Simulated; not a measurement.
# Single-point calculation of NH₃

- system: NH₃
- method: RKS wB97M-V/def2-TZVPP

The geometry comes from this level: PBE0-D4/def2-TZVP.

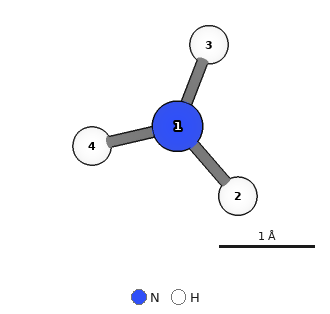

Fig. 1: The input geometry (ball-and-stick view, seen on its broad side; atoms are numbered from 1 in the order of the input). Bond lengths as drawn: H–N 1.01 Å.

Summary:

| quantity | value |
| --- | --- |
| outcome | converged |
| total energy | −1538.8421 eV |
| SCF solution under orbital rotations | stable |
| hardware | 4 threads of Arm Neoverse V2, 23 GiB of memory available, shared host |
| peak memory | 0.42 GiB |

Input:
```yaml
crystal:
  periodic: [false, false, false]
  atoms:
    - {symbol: N, position_ang: [-0.064852, 0.916342, 0.471303]}
    - {symbol: H, position_ang: [-0.037752, 1.602762, -0.272485]}
    - {symbol: H, position_ang: [0.863563, 0.876560, 0.873286]}
    - {symbol: H, position_ang: [-0.683549, 1.277395, 1.186840]}
basis:
  gaussian: {orbitals: def2-TZVPP}
hamiltonian: {xc: {name: wB97M-V}}
```

Command:
```bash
dft run in.yaml --threads 4 --pin off --events-out ev --progress --plain --max-ram 9574MiB
```

Output:
```
Functional definition: wB97M-V
  name "wB97M-V"
  cite "Mardirossian & Head-Gordon, J. Chem. Phys. 144, 214110 (2016) doi:10.1063/1.4952647"
  cite "Becke, J. Chem. Phys. 107, 8554 (1997) doi:10.1063/1.475007"
  cite "Vydrov & Van Voorhis, J. Chem. Phys. 133, 244103 (2010) doi:10.1063/1.3521275"
  # Of w^i u^j: cxij and so on, Table III.
  parameter omega = 0.3/bohr
  parameter cx = 0.15
  parameter cx01 = 1.007
  parameter cx10 = 0.259
  parameter css00 = 0.443
  parameter css04 = -1.437
  parameter css10 = -4.535
  parameter css20 = -3.390
  parameter css43 = 4.278
  parameter cos00 = 1.000
  parameter cos10 = 1.358
  parameter cos20 = 2.924
  parameter cos21 = -8.812
  parameter cos60 = -1.390
  parameter cos61 = 9.142
  parameter b = 6.0
  parameter c = 0.01
  gx(w, u) = 1 - cx + cx01*u + cx10*w
  gss(w, u) = css00 + css04*u^4 + css10*w + css20*w^2 + css43*w^4*u^3
  gos(w, u) = cos00 + cos10*w + (cos20 + cos21*u)*w^2 + (cos60 + cos61*u)*w^6
  exchange = spin_sum(e_x_unif_sr(omega)*gx(b97_w, b97_u_x)) + cx*exact_x_sr(omega) + exact_x_lr(omega)
  correlation = spin_sum(e_c_pw_mod_same_spin*gss(b97_w, b97_u_same))
      + integral(e_c_pw_mod_opposite_spin*gos(b97_w_opposite, b97_u_opposite)) + vv10(b, c)
332 factors; their error is unknown
93 factors; integrals over basis functions are off by at most 7.9e-6 eV
mean field evaluation 1: about -1535.2188 eV, gradient 4.5e1 eV
mean field evaluation 2: about -1535.7249 eV, gradient 4.1e1 eV
mean field evaluation 4: about -1538.8419 eV, gradient 2.3e-1 eV
mean field evaluation 8: about -1538.8421 eV, gradient 8.8e-4 eV
mean field -1538.84210955 eV, -56.5514044612 hartree, gradient 5.4e-5 eV, S^2 0.000000; 0 other end points of the search recorded, 0 dependent functions left out
reference -1538.84213642 eV, -56.5514054486 hartree; 5, 5 occupied and 68, 68 virtual orbitals, 332 factors
Total energy: -1538.84213642 eV, -56.5514054486 hartree
```

Timing: the wB97M-V/def2-TZVPP run behind this (4 atoms in its input) needed 0.45 s (wall time) on 4 threads of Arm Neoverse V2. The machine was shared, and the program was a development build.
